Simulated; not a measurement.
## Single-point calculation of BH$_{3}$

- system: BH$_{3}$ (molecule in a box, 4 atoms in the cell)
- method: DFT PBE+D3(BJ), scalar-relativistic, plane waves, PAW, no spin polarisation

The structure derives from an entry of the Crystallography Open Database. It belongs to a series of runs on one base structure; here: the molecular layer at its places in the relaxed adsorbed structure. Figures and captions count atoms from 1; the log counts them from 0 in places.

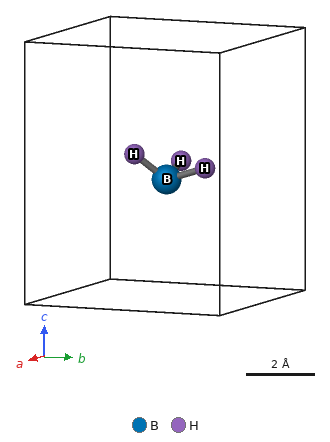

Fig. 1: The structure as given in the input (ball-and-stick view of the cell of the calculation, with the vacuum cut short, seen slightly off an axis). An atom can appear more than once, as a periodic image.

Summary

- outcome: converged
- electrons treated: 6
- free energy: −200.5119 eV
- Fermi energy: −5.602 eV
- gap on the k-point mesh: 2.61 eV
- largest force (length of the vector): 7.190 eV/Å
- hardware: 4 threads of Intel Xeon (Granite Rapids), 32 GiB of memory available, shared host
- wall time: 1.3 s (CPU time 4.4 s)
- peak memory: 0.91 GiB

Input file
```yaml
crystal:
  lattice:
    - [6.2604336858, 0.0, 0.0]
    - [0.0, 6.2604336858, 0.0]
    - [0.0, 0.0, 24.4670336858]
  atoms:
    - { symbol: B, position: [0.4947316126, 0.5057986378, 0.6138629398] }
    - { symbol: H, position: [0.6007930963, 0.387255117, 0.6462979606] }
    - { symbol: H, position: [0.5139832967, 0.711785174, 0.6308547235] }
    - { symbol: H, position: [0.2861552282, 0.4889972422, 0.6299367752] }
basis:
  ecutwfc: 420
kpoints:
  mp_grid: { grid: [3, 3, 1] }
hamiltonian:
  xc: pbe
  dispersion: d3bj
scf:
  occupations: { method: gaussian, width: 0.1 }
output:
  forces: true
  eigenvalues: true
  write_density: true
  volumetric_format: npy
efield:
  axis: 3
  dipole_correction: true
  ramp_width: 0.04
```

Run as:
```bash
dft run input.yaml --threads 4 --pin off --max-ram 10240MiB --backend cpu --events-out ev --progress --plain --runs-dir out
```

What the program printed
```
Engine: dft, x86_64-unknown-linux-gnu
Pseudopotentials: kind: paw
Pseudopotential: B, paw, valence charge 3, recommended cutoff 420 eV (normal), B.paw
Pseudopotential: H, paw, valence charge 1, recommended cutoff 420 eV (normal), H.paw
Functional definition: PBE
  parameter kappa = 0.804
  parameter beta = 0.06672455060314922
  exchange = pbe_x(kappa = kappa, mu = beta*pi^2/3)
  correlation = pbe_c(beta = beta)
Crystal: 4 atoms, lattice volume = 958.937 Å³
Basis set: ecut = 420 eV, 18845 PW (Γ), exchange–correlation on 90×90×360 points (8 copies of the dense FFT grid, shifted against one another)
Bands: 7, of which v1, the nominal top of the filled ones, is band 3 counted from 1 (2 counted from 0)
Symmetry: 1 space group operations
Space group: P1 (ITA 1), of the structure as read, at distance tolerance 9.9e-5 Å
k-points: 5 of 9 (time reversal used)
Non-local potential: B, projectors of the file, l = 0: 2, l = 1: 2, l = 2: 1
Non-local potential: H, projectors of the file, l = 0: 2, l = 1: 1
PAW form: soft (Blöchl's): semilocal exchange-correlation on the pseudo side does not see the compensation charge
PAW one-centre angular grid: B, 110 points (default); XC on 64 Gauss nodes
PAW one-centre angular grid: H, 110 points (default); XC on 64 Gauss nodes
Initial density: superposition of atomic densities (neutral atoms: chi_scale 0, normalization atom), corrected by the library's trained network
Initial wavefunctions: pseudopotential atomic-orbital guess
Functional: x = pbe(κ = 0.804, μ = 0.2195149727645171), c = pbe(β = 0.06672455060314922)
SCF iter   1: F=—  HF=-200.508159 eV  |F-HF|=—  |Δ(HF+E_count)|=         —  Δρ=3.70e-3  dr2=1.91e-1  ethr=1.77e-3  p=-0.095 e·Å  D=-1.79e-2 V/Å  ΔV_dip=0.44 eV  dr2_dipole=2.11e-3  V_vac-E_F(+/−)=5.96/5.52 eV  ⟨swp⟩=6.4  Hψ=352  notcnv=0
efield: sawtooth ramp at fractional position 0.1101 (placed from the atoms, in the widest stretch of the axis that holds none; the zero of the levels goes with the place), width 0.0400; the density the first Hamiltonian is built on has a dipole p = -0.095 e·Å; the dipole correction subtracts the counter field D = -1.79e-2 V/Å, which shifts the + side's vacuum level by +0.44 eV against the − side's; the planar-averaged density in the ramp window peaks in size at 4.6e-7 e/Å³
preconditioner: auto → Resta (q_TF=auto, 1.171 Å⁻¹)  ε∞=1.1  [insulator: Δε(μ)=2.812 eV  Ē_g=8.243 eV  σ=0.100 eV  W_gap=1.00  n_scr=28 (ndim 8)  ℏωp=2.9 eV  f_vac=0.892  D(μ)=0.00/eV (n_scr^D=0)  ε∞_Penn≈1.1  vacuum switching on, ρ_ref=4.9e-3 e/Å³]
SCF iter   2: F=—  HF=-200.497122 eV  |F-HF|=—  |Δ(HF+E_count)|=   1.10e-2  Δρ=1.91e-3  dr2=3.09e-2  ethr=1.77e-3  p=-0.166 e·Å  D=-3.12e-2 V/Å  ΔV_dip=0.76 eV  dr2_dipole=2.50e-5  V_vac-E_F(+/−)=6.19/5.43 eV  ⟨swp⟩=2.2  Hψ=106  notcnv=0
SCF iter   3: F=—  HF=-200.508964 eV  |F-HF|=—  |Δ(HF+E_count)|=   1.18e-2  Δρ=6.56e-4  dr2=5.08e-3  ethr=5.15e-4  p=-0.155 e·Å  D=-2.93e-2 V/Å  ΔV_dip=0.72 eV  dr2_dipole=3.29e-5  V_vac-E_F(+/−)=6.09/5.38 eV  ⟨swp⟩=3.4  Hψ=72  notcnv=0
SCF iter   4: F=—  HF=-200.511834 eV  |F-HF|=—  |Δ(HF+E_count)|=   2.87e-3  Δρ=6.81e-5  dr2=4.42e-5  ethr=8.47e-5  p=-0.165 e·Å  D=-3.11e-2 V/Å  ΔV_dip=0.76 eV  dr2_dipole=7.24e-7  V_vac-E_F(+/−)=6.11/5.35 eV  ⟨swp⟩=3.0  Hψ=70  notcnv=0
SCF iter   5: F=—  HF=-200.511857 eV  |F-HF|=—  |Δ(HF+E_count)|=   2.33e-5  Δρ=1.78e-5  dr2=2.23e-6  ethr=7.36e-7  p=-0.166 e·Å  D=-3.14e-2 V/Å  ΔV_dip=0.77 eV  dr2_dipole=9.36e-9  V_vac-E_F(+/−)=6.12/5.35 eV  ⟨swp⟩=2.8  Hψ=58  notcnv=0
SCF iter   6: F=-200.511860 eV  HF=-200.511860 eV  |F-HF|=1.02e-7  |Δ(HF+E_count)|=   2.66e-6  Δρ=3.69e-6  dr2=9.97e-8  ethr=1.67e-9  p=-0.166 e·Å  D=-3.14e-2 V/Å  ΔV_dip=0.77 eV  dr2_dipole=1.28e-10  V_vac-E_F(+/−)=6.12/5.35 eV  ⟨swp⟩=10.8  Hψ=381  notcnv=0
SCF 1 converged in 6 iterations: F = -200.511860 eV  dr2 = 9.97e-8
  greatest PAW one-centre occupation: 0.513 electrons in one spin orbital (limit 2), on the B atom at site 0 (counted from 0), in its partial waves of l = 0
```

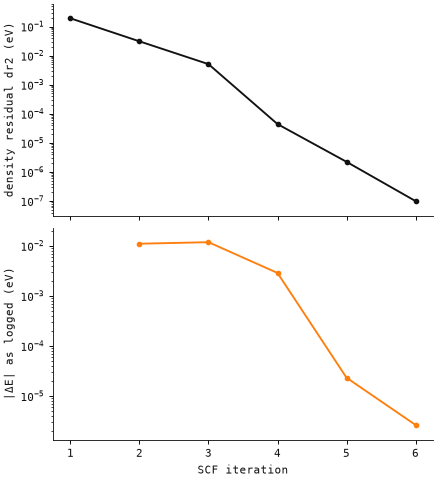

Fig. 2: Convergence of the self-consistent field: density residual dr2 and size of the energy change against the SCF iteration. The residual falls at every step.

```
SCF converged after 6 iterations
Free energy (F): -200.511860 eV
Harris-Foulkes:  -200.511860 eV  (|F-HF|=1.02e-7)
Internal energy: -200.511860 eV  (E = F + TS)
E sigma→0 (E₀):  -200.511860 eV
Fermi energy:    -5.601900 eV
Dipole field:    D = -0.031382 V/Å  (p = -0.166305 e·Å, saw-weighted, corrected)
Work function:   Φ+ = 6.1171 eV   Φ− = 5.3493 eV
Levels:          The Fermi level and band energies are counted from a zero that moves with the ramp; work functions are not
--- Per-component energies (eV) ---
  E_band       = -53.435070
  E_kinetic    = 79.365210
  E_local      = -503.553812  (includes V_loc(G=0)·N_el)
  E_nonlocal   = 16.434457
  E_hartree    = 212.693402
  E_xc         = -54.516984
  E_vxc        = -66.675758  (∫ρ·V_xc dr)
  E_paw        = -79.881958  (= ΣΔE_a)
  E_vpaw       = -4.368562  (= ΣTr[D̂ρ^β])
  E_aug_tail   = -0.003515  (compensation charges beyond the density's cutoff)
  E_efield     = 0.002609  (sawtooth field / dipole correction)
  E_vefield    = -0.019201  (∫n·V_field dr)
  E_ewald      = 128.980175
  E_disp       = -0.031444  (pairwise vdW)
  E_smearing   = -0.000000  (= −TS)
  E_closure    = 0.000000  (closes the sum)
  Σ components = -200.511860   (vs F -200.511860, Δ=0.00e0)
--- Forces (eV/Å), atoms counted from 1 ---
  atom   1  B     -2.46891026     2.17237664     6.39348652
  atom   2  H      0.12398525     0.04654652    -2.17665102
  atom   3  H      0.64030769    -1.66425242    -2.11079155
  atom   4  H      1.70461799    -0.55465271    -2.10526817
  max |Σ_I F_I| component: 7.76e-4 eV/Å
--- Band table (eV; the first three rows and the last of 5) ---
  k-point 0: bands = ["-12.0152", "-7.7488", "-6.9042", "-4.2991", "-0.6288", "-0.0522", "0.3285"]
  k-point 1: bands = ["-12.0080", "-7.7751", "-6.9219", "-4.2864", "-0.1705", "0.3657", "0.6731"]
  k-point 2: bands = ["-12.0083", "-7.7657", "-6.9330", "-4.2874", "-0.1708", "0.3673", "0.6740"]
  k-point 4: bands = ["-12.0012", "-7.7899", "-6.9501", "-4.2762", "0.2643", "0.7727", "1.0379"]
```

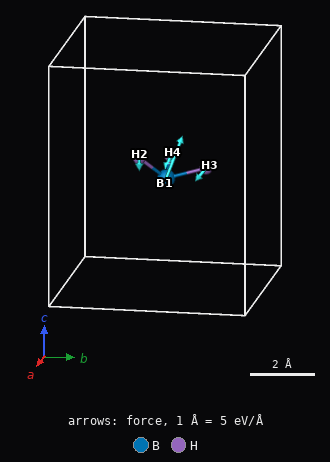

Fig. 3: Forces on the atoms as teal arrows (ball-and-stick view of the cell of the calculation, with the vacuum cut short, seen slightly off an axis; atoms are numbered from 1 in the order of the input). The largest act on B1 (7.19 eV/Å); H3, H4 (2.77 eV/Å); H2 (2.18 eV/Å). The geometry is not a stationary point of this energy.
